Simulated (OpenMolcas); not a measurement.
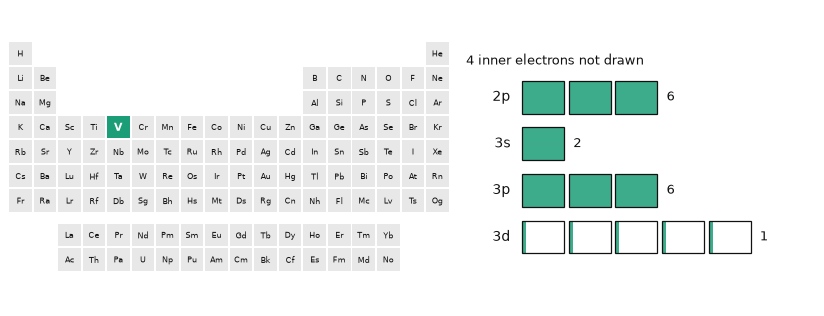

Fig. 1: Left, the place of vanadium in the periodic table; right, the outer shells of the leading configuration of the lowest level: a box for each of the 2l + 1 orbitals, shaded by the share of the shell that is filled, with the electron count at the right.

**Multiconfigurational calculation for V⁴⁺**

- system: V⁴⁺, among 5 point charges of −0.98 e at 1.83 Å, trigonal bipyramid (D3h), axial distortion 1.12, whose field is part of the energies.
- method: state-averaged CASSCF, active space 1 electron in the shell 3d, basis ANO-RCC-VTZP, DKH2 scalar Hamiltonian, spin-orbit coupling by RASSI with atomic mean-field integrals (OpenMolcas)

Log (extracts):
```
--- SEWARD ---
Basis set label: V.ANO-RCC...6S5P3D2F1G.

      Electronic valence basis set:
      ------------------
      Associated Effective Charge  23.000000 au
      Associated Actual Charge     23.000000 au
      Nuclear Model: Point charge

      Shell  nPrim  nBasis  Cartesian Spherical Contaminant
         s      21       6        X
         p      15       5        X
         d      10       3                 X
         f       6       2                 X
         g       4       1                 X
                  Relativistic Douglas-Kroll-Hess integrals:
                    - DKH order of Hamiltonian: 2
                    - DKH order of Properties : 0
                  Atomic mean-field integrals
--- RASSCF ---
Wave function specifications:
      -----------------------------

      Number of closed shell electrons          18
      Number of electrons in active shells       1
      Max number of holes in RAS1 space          0
      Max nr of electrons in RAS3 space          0
      Number of inactive orbitals                9
      Number of active orbitals                  5
      Number of secondary orbitals              45
      Spin quantum number                      0.5
      State symmetry                             1
Orbital specifications:
      -----------------------

      Symmetry species                           1
                                                 a
      Frozen orbitals                            0
      Inactive orbitals                          9
      Active orbitals                            5
      RAS1 orbitals                              0
      RAS2 orbitals                              5
      RAS3 orbitals                              0
      Secondary orbitals                        45
      Deleted orbitals                           0
      Number of basis functions                 59
      Number of CSFs                             5
      Number of root(s) required                 5
      Iter CI   SX   CI       RASSCF       Energy    max ROT     max BLB   max BLB  Level Ln srch  Step   QN
          iter iter root      energy       change     param      element    value   shift minimum  type update
 Nr of preliminary CI iterations:   1
        1   1   11    0  -949.83684395    0.00E+00   3.33E-01*   8  22 1 -5.29E-01*  0.00   0.00    SX    NO
        2   1   12    0  -950.11371508   -2.77E-01*  5.23E-02    6  17 1 -1.06E-01*  0.11   0.00    SX    NO
        3   1   10    0  -950.12110133   -7.39E-03* -2.71E-02    8  22 1 -1.86E-02*  0.06   0.00    SX    NO
        4   1   11    0  -950.12159088   -4.90E-04* -1.28E-02    9  23 1  5.88E-03*  0.08   0.00    SX    NO
        5   1   10    0  -950.12166400   -7.31E-05*  4.17E-03    8  22 1 -1.71E-03*  0.07   0.67    QN   YES
        6   1    8    0  -950.12168754   -2.35E-05*  5.75E-04    8  22 1 -2.19E-04*  0.07   1.00    QN   YES
        7   1    8    0  -950.12168764   -9.55E-08* -2.30E-04    9  23 1  8.12E-05   0.07   0.62    QN   YES
        8   1    5    0  -950.12168770   -6.44E-08* -4.48E-05    8  10 1 -2.39E-05   0.07   0.99    QN   YES
        9   1    6    0  -950.12168770   -6.61E-10  -2.09E-05    8  10 1 -8.77E-06   0.07   0.76    QN   YES
      Convergence after  9 iterations
       10   1    6    0  -950.12168770   -2.07E-10  -2.09E-05    7  21 1 -2.78E-06   0.07   0.76    QN   YES
      Natural orbitals and occupation numbers for root  1
      sym 1:   0.000000   1.000000   0.000000  -0.000000  -0.000000
      Natural orbitals and occupation numbers for root  2
      sym 1:  -0.000000   1.000000  -0.000000  -0.000000   0.000000
      Natural orbitals and occupation numbers for root  3
      sym 1:  -0.000000  -0.000000  -0.000000   0.000000   1.000000
::    RASSCF root number  1 Total energy:   -950.12549183
::    RASSCF root number  2 Total energy:   -950.12549183
::    RASSCF root number  3 Total energy:   -950.12026092
::    RASSCF root number  4 Total energy:   -950.12026092
::    RASSCF root number  5 Total energy:   -950.11693300
--- RASSI ---
SPIN-FREE ENERGIES:
  (Shifted by EMIN (a.u.) =       -950.1254918347)

 SF State       Relative EMIN(au)   Rel lowest level(eV)    D:o, cm**(-1)      L_eff

     1             0.0000000000        0.0000000000              0.0000         2.0
     2             0.0000000014        0.0000000385              0.0003         2.0
     3             0.0052309118        0.1423403619           1148.0524         2.0
     4             0.0052309177        0.1423405222           1148.0537         2.0
     5             0.0085588385        0.2328978605           1878.4479         2.0
     Dipole printing threshold changed to   1.00000000E+00

++ Dipole transition strengths (spin-free states):
   -----------------------------------------------
     for osc. strength at least  1.00000000E+00

  ( Max oscillator strength is only    2.0633588990507831E-008 )
--
Eigenvalues of complex Hamiltonian:
   -----------------------------------
  (Shifted by EMIN (a.u.) =       -950.1254918347)

 SO State       Relative EMIN(au)   Rel lowest level(eV)    D:o, cm**(-1)     J-value

     1            -0.0007519530        0.0000000000              0.0000         1.8
     2            -0.0007519530        0.0000000000              0.0000         1.8
     3             0.0002357872        0.0268777798            216.7839         1.6
     4             0.0002357872        0.0268777798            216.7839         1.6
     5             0.0044363577        0.1411811273           1138.7026         1.5
     6             0.0044363577        0.1411811273           1138.7026         1.5
     7             0.0063420572        0.1930378510           1556.9553         1.2
     8             0.0063420572        0.1930378510           1556.9553         1.2
     9             0.0087584203        0.2587904409           2087.2857         2.2
    10             0.0087584203        0.2587904409           2087.2857         2.2
Weights of the five most important spin-orbit-free states for each spin-orbit state.

 SO State  Total energy (au)           Spin-free states, spin, and weights
 -------------------------------------------------------------------------------------------------------
    1        -0.000752       1 0.5  0.4895    2 0.5  0.4895    5 0.5  0.0210    3 0.5  0.0000    4 0.5  0.0000
    2        -0.000752       1 0.5  0.4895    2 0.5  0.4895    5 0.5  0.0210    3 0.5  0.0000    4 0.5  0.0000
    3         0.000236       2 0.5  0.4623    1 0.5  0.4623    3 0.5  0.0377    4 0.5  0.0377    5 0.5  0.0000
    4         0.000236       2 0.5  0.4623    1 0.5  0.4623    3 0.5  0.0377    4 0.5  0.0377    5 0.5  0.0000
    5         0.004436       3 0.5  0.4623    4 0.5  0.4623    1 0.5  0.0377    2 0.5  0.0377    5 0.5  0.0000
    6         0.004436       3 0.5  0.4623    4 0.5  0.4623    1 0.5  0.0377    2 0.5  0.0377    5 0.5  0.0000
    7         0.006342       4 0.5  0.5000    3 0.5  0.5000    2 0.5  0.0000    1 0.5  0.0000    5 0.5  0.0000
    8         0.006342       4 0.5  0.5000    3 0.5  0.5000    2 0.5  0.0000    1 0.5  0.0000    5 0.5  0.0000
    9         0.008758       5 0.5  0.9790    2 0.5  0.0105    1 0.5  0.0105    4 0.5  0.0000    3 0.5  0.0000
   10         0.008758       5 0.5  0.9790    2 0.5  0.0105    1 0.5  0.0105    4 0.5  0.0000    3 0.5  0.0000
 -------------------------------------------------------------------------------------------------------
```

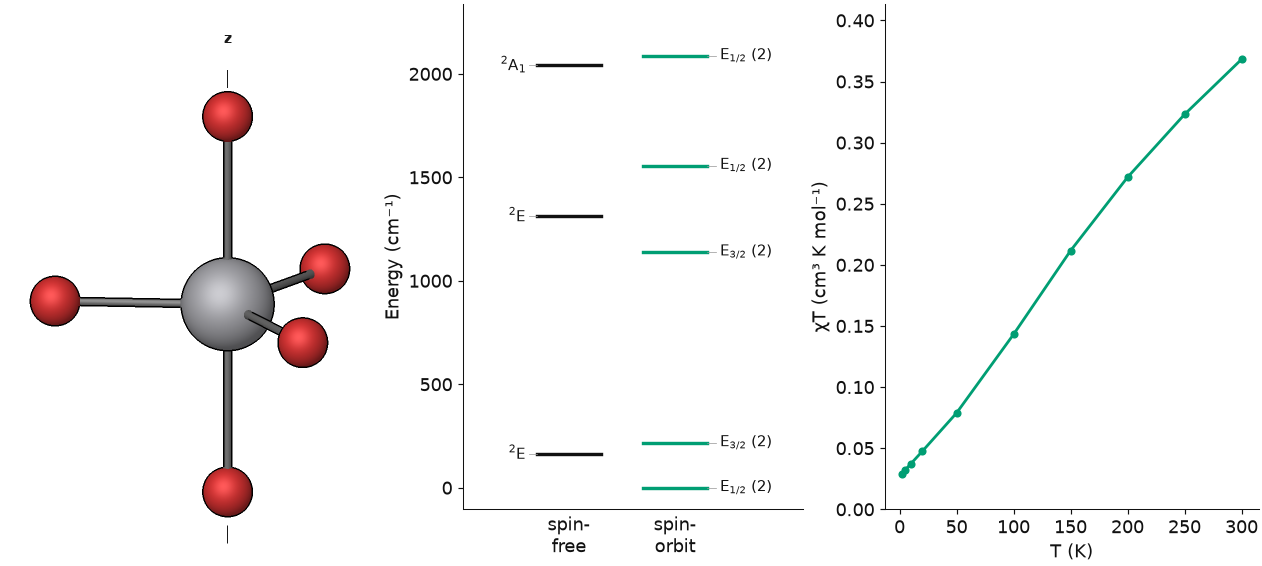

Fig. 2: V⁴⁺ (3d) among 5 point charges of −0.98 e at 1.83 Å, arranged as: trigonal bipyramid (D3h), axial distortion 1.12, with its levels and susceptibility. Labels give the representation in O, Td, D4 or D3 as the site allows (double group for half-integer spin) where it could be assigned and, in brackets, the degeneracy; spin-free states, where drawn, share the zero of the spin-orbit levels. Powder susceptibility by Van Vleck's formula. The ground level is E₁/₂, a Kramers doublet, 100 % from states of spin multiplicity 2. Its principal g values are 0.04, 0.66 and 0.66, easy-plane. The next level lies at 217 cm⁻¹ (E₃/₂). The lowest spin-free state is ²E, from the free-ion D term; of the same spin there follow at 1,150 cm⁻¹ (²E) and 1,880 cm⁻¹ (²A₁) above it. χT is 0.0293 cm³ K mol⁻¹ at 2 K and 0.368 at 300 K, an effective moment of 1.72 μB.

Input:
```
&GATEWAY
Coord
1

V 0.0 0.0 0.0
Basis=ANO-RCC-VTZP
Group=NoSym
NoMove
AngMom=0.0 0.0 0.0
AMFI
XField
5 Angstrom 0
1.830000 0.000000 0.000000 -0.980000
-0.915000 1.584826 0.000000 -0.980000
-0.915000 -1.584826 0.000000 -0.980000
0.000000 0.000000 2.049600 -0.980000
0.000000 0.000000 -2.049600 -0.980000
&SEWARD
&RASSCF
FileOrb=start.orb
Symmetry=1
Spin=2
nActEl=1 0 0
Inactive=9
Ras2=5
CIRoot=5 5 1
SDav=5
CIMx=300
Iter=120 100
PrWF=0.3
OrbListing=Nothing
MaxOrb=0
>>> COPY $Project.JobIph JOB001
&RASSI
NrOfJobIphs=1 5
1 2 3 4 5
IphNames
JOB001
EJob
SpinOrbit
DIPRint=1.0
SOCoupling=1000.0
Subsets=2
Property=9
'ANGMOM' 1 'ANGMOM' 2 'ANGMOM' 3 'MLTPL  1' 1 'MLTPL  1' 2 'MLTPL  1' 3
'AMFI' 1 'AMFI' 2 'AMFI' 3
SOProperty=3
'ANGMOM' 1 'ANGMOM' 2 'ANGMOM' 3
```

The file start.orb holds starting orbitals from an earlier step. A driver script formed the levels outside the program, from RASSI's spin-orbit matrix and the active-space energies, averaged over the components of each term or state.

Launched with:
```bash
OMP_NUM_THREADS=1 MOLCAS_MEM=1689 MOLCAS_PROJECT=a pymolcas a.inp > a.log  # once for each step of the input, in one work folder
```

Summary:

```tsv
quantity	value
outcome	converged
energy of the lowest spin-free term	−950.12549 hartree
energy of the lowest spin-orbit level	−950.12624 hartree
largest spread among components of a term	0.0 cm⁻¹
hardware	1 thread of Arm Neoverse V1, 24 GiB of memory available, shared host
wall time	2.1 s
```

Notes:

To bear in mind: point charges lack covalency, field too small at true ligand charges.
